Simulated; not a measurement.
# Charge state 0 of Ga_i (6-fold void) in AlGaN2 (P3m1), part 2 of 2

How does the lattice of AlGaN2 (P3m1) respond to Ga_i (6-fold void) at charge 0, and which states lie at the filling edge? The model is a cell of 72 host atoms with 1 Ga put in.

Plane-wave PAW DFT, PBEsol; relaxation and single points of a defect supercell.

So far: The starting structure; Relaxation, PBEsol.

### 3. Single point

Level of this step: plane-wave PAW DFT, PBEsol; single point of a neutral defect supercell on the structure relaxed with PBEsol.

The relaxed structure is kept and the sampling changed to a 2×2×2 shifted mesh. This run also reports how far each state near the gap is spread, and the spin density at the nuclei.

The sampling is now a 2×2×2 shifted mesh.

q0_M1.point/input.yaml reads:

```yaml
crystal:
  checkpoint: "../q0_M1.relax.run"
  host: checkpoint
basis:
  ecutwfc: 420
  xc_grid: 2
hamiltonian:
  xc: pbesol
kpoints:
  mp_grid: { grid: [2, 2, 2], shift: [0.5, 0.5, 0.5] }
magnetization:
  spin_polarized: true
  initial_magnetization: 1
  spin_locking: { lock_magnetization: hard }
scf:
  occupations: { method: fermi_dirac, width: 0.01 }
  max_iter: 80
output:
  forces: true
  eigenvalues: true
  charged_corrections:
    epsilon: [5.11, 5.11, 5.28]
    static_epsilon: [9.11, 9.11, 10.27]
    defect_position: [0.111111, 0.222222, 0.152244]
  eigenstates: { localisation: true }
  populations: true
  efg: {}
  band_densities: [{ bands: [v1, v1] }, { bands: [c1, c1] }]
  write_density: true
  write_potential: true
  volumetric_format: npy
checkpoint:
  read: "../q0_M1.relax.run"
  write: "../q0_M1.point.run"
  compress: false
  write_wavefunctions: false
  write_every: 100000
```

The run is started by

```console
dft run input.yaml --threads 4 --pin off --max-ram 7536MiB --backend cpu --events-out ev --progress --plain --runs-dir out
```

Numbers of over 12 decimals in the logs are rounded to 6 here.

Output:

```text
[...]
crystal.checkpoint: the structure is that of <dir>, a `relax` run, at its step 12: its result, under pbesol at a charge of 0 e; 73 atoms read, 0 with a starting moment; crystal.structure_sha256 for this input is
[...]
Crystal: 73 atoms, lattice volume = 786.622 Å³
Basis set: ecut = 420 eV, 15335 PW (Γ), exchange–correlation on 128×128×144 points (8 copies of the dense FFT grid, shifted against one another)
Bands: 314, of which v1, the nominal top of the filled ones, is band 241 counted from 1 (240 counted from 0)
Symmetry: 1 space group operations
[...]
k-points: 4 of 8 (time reversal used)
[...]
Starting moments: Σ|m| = 1 μB on 73 of 73 sites; this step starts from the density that it was given
[...]
SCF iter   8: F=-94252.345477 eV  HF=-94252.345477 eV  |F-HF|=2.78e-9  |Δ(HF+E_count)|=   9.84e-9  Δρ=7.55e-7 (↑7.26e-7 ↓7.55e-7)  dr2=1.32e-8  dr2_m=3.05e-10  M=1.000 μB ∫|m|=1.109 μB  ethr=2.08e-11  ⟨swp⟩=9.6  Hψ=13243  notcnv=0
SCF 1 converged in 8 iterations: F = -94252.345477 eV  dr2 = 1.32e-8
[...]
SCF converged after 8 iterations
Stability checked in part: among states of this total moment the steps that led to this state did not find it unstable. No probe was made; neither looks for a lower state of another moment (fixed_total_moment; see scf.lower_state_search)
Magnetization: 1.0000 μB (241.0000 up, 240.0000 down)
Absolute magnetization: 1.1016 μB (∫|ρ↑−ρ↓|, with the PAW one-centre terms)
[...]
Per-site moments (μB) at R_I (Å): [(0.00143045, 0.764512), (-0.000595336, 0.790279), (-0.00313001, 0.805859), [... 70 left out ...]
Free energy (F): -94252.345477 eV
[...]
Internal energy: -94252.345477 eV  (E = F + TS)
E sigma→0 (E₀):  -94252.345477 eV
Entropy (-TS):   -0.000000 eV (-0.000 meV/atom)
Fermi energy:    12.061080 (↑ 12.124116, ↓ 11.320311) eV
[...]
--- Forces (eV/Å), atoms counted from 1 ---
  atom   1  Al     0.02620037    -0.02124071    -0.00790291
  atom   2  Ga    -0.01330505    -0.00257107     0.00340626
  atom   3  N     -0.03819317     0.01950835    -0.03468813
  atom   4  N      0.04108828    -0.01944400     0.05716647
  atom   5  Al     0.03689772    -0.00417251     0.02642025
  [... 4 atoms left out ...]
  atom  10  Ga     0.01279435     0.02379267    -0.00884154
  atom  11  N     -0.04678277     0.08242209    -0.10818483
  [... 25 atoms left out ...]
  atom  37  Al     0.01206965    -0.02235116     0.02601299
  [... 12 atoms left out ...]
  atom  50  Ga    -0.00078167    -0.04439416    -0.01414489
  atom  51  N     -0.09594768     0.02804290    -0.10283897
  [... 21 atoms left out ...]
  atom  73  Ga     0.01663250    -0.01040040     0.06515892
  max |Σ_I F_I| component: 9.25e-5 eV/Å
--- PAW observables at the nuclei: V_zz in 10²¹ V/m², potentials from the cell's mean, atoms counted from 1 ---
  [... 2 lines on atoms farther from the defect left out ...]
  atom   2  Ga V_zz =    +6.902618   η = 0.0737   by run symmetry: allowed
            electrostatic potential = -4133.669399 V   contact ρ = 187029.866749 e/Å³   contact ρ_s (e/Å³): all electrons -0.022623, valence -0.022519
  atom   3  N  V_zz =    -1.506251   η = 0.7956   by run symmetry: allowed
[...]
atom   4  N  V_zz =    -2.931150   η = 0.3049   by run symmetry: allowed
[...]
atom   5  Al V_zz =    -1.927436   η = 0.7548   by run symmetry: allowed
[...]
atom  10  Ga V_zz =    +9.344408   η = 0.3940   by run symmetry: allowed
[...]
atom  11  N  V_zz =    -2.787514   η = 0.4959   by run symmetry: allowed
[...]
atom  37  Al V_zz =    -1.928869   η = 0.7534   by run symmetry: allowed
[...]
atom  50  Ga V_zz =    +9.363656   η = 0.3856   by run symmetry: allowed
[...]
atom  51  N  V_zz =    -2.774625   η = 0.4948   by run symmetry: allowed
[...]
atom  73  Ga V_zz =   +18.097030   η = 0.2725   by run symmetry: allowed
[...]
--- Band table (eV; the first three rows and the last of 8) ---
[...]
[... further k-points left out ...]
--- Löwdin populations: 73 sites ---
  site symbol       q [e]    m [muB]
     0     Al      1.8974     0.0094
     1     Ga     12.2663    -0.0024
     2      N      5.8700    -0.0037
     3      N      5.7934     0.0496
     4     Al      1.8918     0.0027
  [... 4 atoms left out ...]
     9     Ga     12.4210     0.1794
    10      N      5.9263     0.1057
  [... 25 atoms left out ...]
    36     Al      1.8920     0.0028
  [... 12 atoms left out ...]
    49     Ga     12.4205     0.1787
    50      N      5.9267     0.1064
  [... 21 atoms left out ...]
    72     Ga     12.7528     0.0834
  spilling = 0.004034 (of n_electrons = 481.000000)
--- Band densities, each state counted as filled ---
  window                                       electrons  max residual (eV)  cut levels
  bands: [v1, v1]                    1.000000 + 1.000000             1.3e-4           0
  bands: [c1, c1]                    1.000000 + 1.000000             1.3e-4           0
```

Wall time 3.2 min (4 threads of Arm Neoverse V1, shared host); peak memory 4.9 GiB.

Under PBEsol at a 2×2×2 shifted mesh the largest force component on this structure is 0.11 eV/Å, so it isn't at rest in these settings.

States next to the filling edge at the first k-point, on the run's own zero (eigenstates.tsv). The participation number counts the atoms that a state is spread over, of 73; bands count from 0.

| spin | band | energy (eV) | occupation | participation | largest share on | share |
| --- | --- | --- | --- | --- | --- | --- |
| down | 234 | 8.200 | 1.00 | 31.7 | N11 | 0.07 |
| down | 235 | 8.239 | 1.00 | 35.9 | N8 | 0.08 |
| down | 236 | 8.317 | 1.00 | 35.6 | N51 | 0.07 |
| down | 237 | 8.408 | 1.00 | 25.9 | N12 | 0.10 |
| down | 238 | 8.474 | 1.00 | 39.1 | N12 | 0.05 |
| down | 239 | 10.498 | 1.00 | 10.1 | Ga73 | 0.21 |
| down | 240 | 12.142 | 0.00 | 15.6 | Ga10 | 0.13 |
| down | 241 | 12.802 | 0.00 | 20.5 | Ga73 | 0.16 |
| down | 242 | 12.983 | 0.00 | 63.5 | N64 | 0.03 |
| down | 243 | 13.294 | 0.00 | 51.6 | Ga50 | 0.05 |
| down | 244 | 13.453 | 0.00 | 54.5 | Al13 | 0.04 |
| up | 235 | 8.223 | 1.00 | 36.9 | N8 | 0.07 |
| up | 236 | 8.285 | 1.00 | 37.7 | N48 | 0.05 |
| up | 237 | 8.378 | 1.00 | 28.3 | N12 | 0.09 |
| up | 238 | 8.453 | 1.00 | 39.9 | N12 | 0.05 |
| up | 239 | 10.343 | 1.00 | 10.3 | Ga73 | 0.20 |
| up | 240 | 11.820 | 1.00 | 14.0 | Ga10 | 0.14 |
| up | 241 | 12.737 | 0.00 | 19.1 | Ga73 | 0.16 |
| up | 242 | 12.954 | 0.00 | 63.0 | N44 | 0.03 |
| up | 243 | 13.228 | 0.00 | 50.9 | Ga50 | 0.05 |
| up | 244 | 13.405 | 0.00 | 53.3 | Al13 | 0.04 |
| up | 245 | 13.586 | 0.00 | 60.7 | N24 | 0.03 |

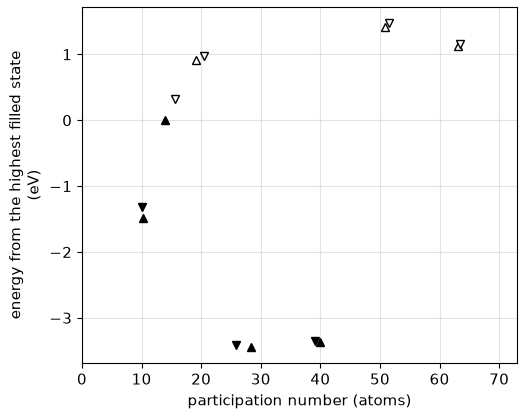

States next to the filling edge at the first k-point: energy against spread. Filled marks are occupied, open marks empty; triangles up and down are the spins.

Under PBEsol at the first k-point of a 2×2×2 shifted mesh, the highest filled state is spin up, spread over 14 of 73 atoms, and the lowest empty one, 0.32 eV above it, is spin down, spread over 16 of 73 atoms.

Valence electrons by atom (Löwdin), nearest atoms first, with the excess over far atoms of the same element, which can also hold differences between inequivalent host sites (the log counts sites from 0):

| atom | distance from the centre (Å) | electrons | excess |
| --- | --- | --- | --- |
| Ga73 | 0.45 | 12.753 | 0.486 |
| N3 | 2.02 | 5.870 | 0.007 |
| Ga2 | 2.14 | 12.266 | 0.000 |
| Ga50 | 2.28 | 12.420 | 0.154 |
| Ga10 | 2.28 | 12.421 | 0.154 |
| N11 | 2.30 | 5.926 | 0.063 |
| N51 | 2.30 | 5.927 | 0.063 |
| Al5 | 2.55 | 1.892 | -0.011 |

The largest moments in the atoms' spheres: N51 0.08, N11 0.08, N36 0.04, Ga10 0.04, Ga50 0.04, N4 0.04 μB.

Contact couplings A = (2/3) μ0 ge μB gN μN ρs / (2S h), for each element's most abundant magnetic isotope:

| atom | isotope | distance from the centre (Å) | contact spin density (e/Å³) | A (MHz) |
| --- | --- | --- | --- | --- |
| Ga10 | 69Ga | 2.28 | 6.81 | 1085.2 |
| Ga50 | 69Ga | 2.28 | 6.73 | 1072.6 |
| Ga73 | 69Ga | 0.45 | -1.38 | -220.6 |
| N51 | 14N | 2.30 | 0.726 | 34.8 |
| N11 | 14N | 2.30 | 0.721 | 34.5 |
| N36 | 14N | 2.65 | 0.435 | 20.8 |
| N4 | 14N | 2.64 | 0.429 | 20.5 |
| Ga46 | 69Ga | 6.33 | 0.105 | 16.7 |
| Ga54 | 69Ga | 4.48 | 0.0661 | 10.5 |
| N44 | 14N | 4.04 | 0.217 | 10.4 |

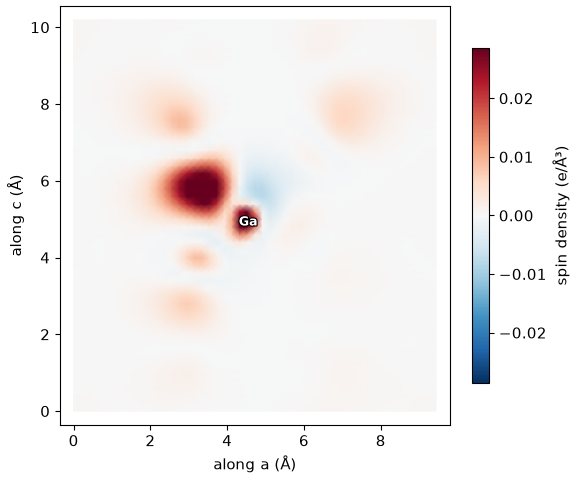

Spin density in the ac plane at fractional y = 0.222, through the centre, with atoms of Ga within 0.45 Å of it.

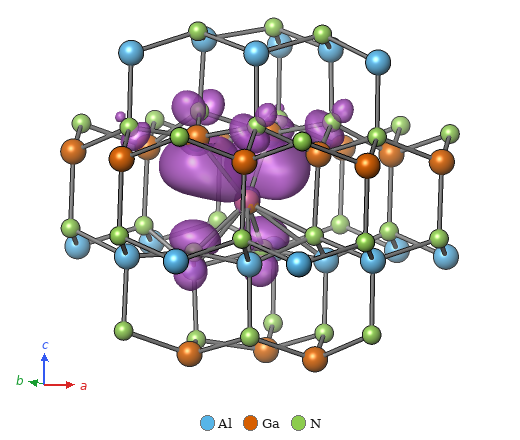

Surfaces of spin density = ±0.019 e/Å³, which hold about 50 % of the integral of its size. The two colours are the two signs. Atoms within 5.5 Å of the centre are drawn.

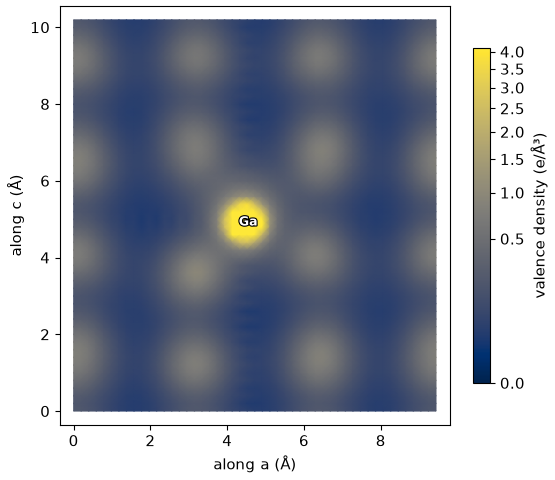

Valence density in the ac plane at fractional y = 0.222, through the centre, with atoms of Ga within 0.45 Å of it. It is the smooth field of the valence electrons, not physical close to the nuclei. The colour scale is stretched toward low values.

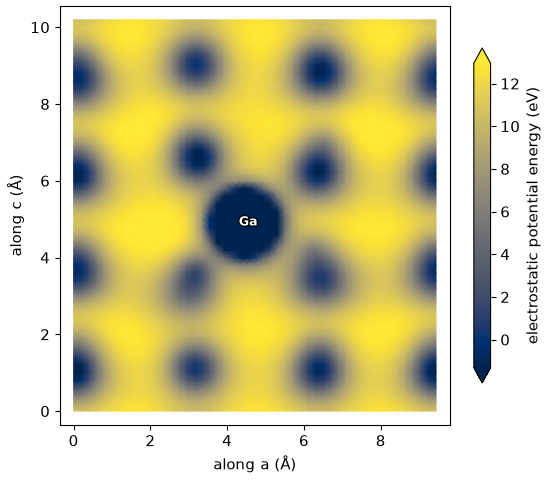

Electrostatic potential energy in the ac plane at fractional y = 0.222, through the centre, with atoms of Ga within 0.45 Å of it. With pseudopotentials it is smooth inside the atoms' cores, unlike the true potential.

From the caveats of place-levels on the PBEsol run of this state at a 2×2×2 shifted mesh, each cut to its opening words:

- charge 0 (1 μB): a band-filling correction moves a carrier to the host's band edge, which changes its energy by -0.152 eV
- charge 0 (1 μB): its alignment with the host at atomic sites is doubtful: the mean over the far sites moves by -0.0530 eV from their farther parts to their nearer, more than [...]
- charge 0 (1 μB): its displacements don't fall off away from the defect: farther atoms stand 0.052 Å off the host's places

### 4. What came out

- charge: 0
- total moment: 1.00 μB, locked in the input
- energy gained in the first finished relaxation of this state as set up: 6.77 eV, from the start as set up
- largest displacement from the places given at the start: 0.53 Å
- neighbours of Ga73: N 2.02, N 2.03, N 2.28, Ga 2.32, Ga 2.32, Al 2.40 Å
- highest filled state at the first k-point: spin up, spread over 14 of 73 atoms
- lowest empty state at the first k-point: 0.32 eV above it, spin down, spread over 16 of 73 atoms

At charge 0 the cell relaxes by 6.77 eV from its start (a figure that depends in part on that start) in its first finished relaxation; after the last one (PBEsol) atoms stand up to 0.53 Å from the places given at the start; at the first k-point the highest filled state is spread over 14 of 73 atoms and the lowest empty one lies 0.32 eV above it. place-levels (PBEsol) holds charge 0 at 1 μB, and puts (+1/0) at 3.19 eV (with band filling) above the valence top, with a gap of 2.82 eV. The energy fell by 6.771 eV from the randomly displaced start; against the sites as typed, N51 ends farthest off, by 0.53 Å, once the mean shift is taken out. Under PBEsol at a 2×2×2 shifted mesh, the place-levels run that reads this state adds a band-filling term of -0.15 eV, which it does where it finds carriers beyond a band edge of the host. What this leaves open: PBEsol makes the gap too small and tends to spread out bound carriers; force components of up to 0.11 eV/Å remain in a run at the final settings.

[Logs are printed without paths, hosts, clocks, repeated set-up lines and the standing remarks that a program may print on its own settings, such as how far it seeks lower states.]

[Hosts, paths, dates, database ids (printed as entryN), source tags and the programs' standing remarks are cut or masked in the printed files.]

[A defect's name tells the site on which it was built; relaxed atoms can leave that site.]

[For some hosts the program warned that the k-mesh of the response run may be too coarse for force constants and the static dielectric constant; such warnings are not shown here.]
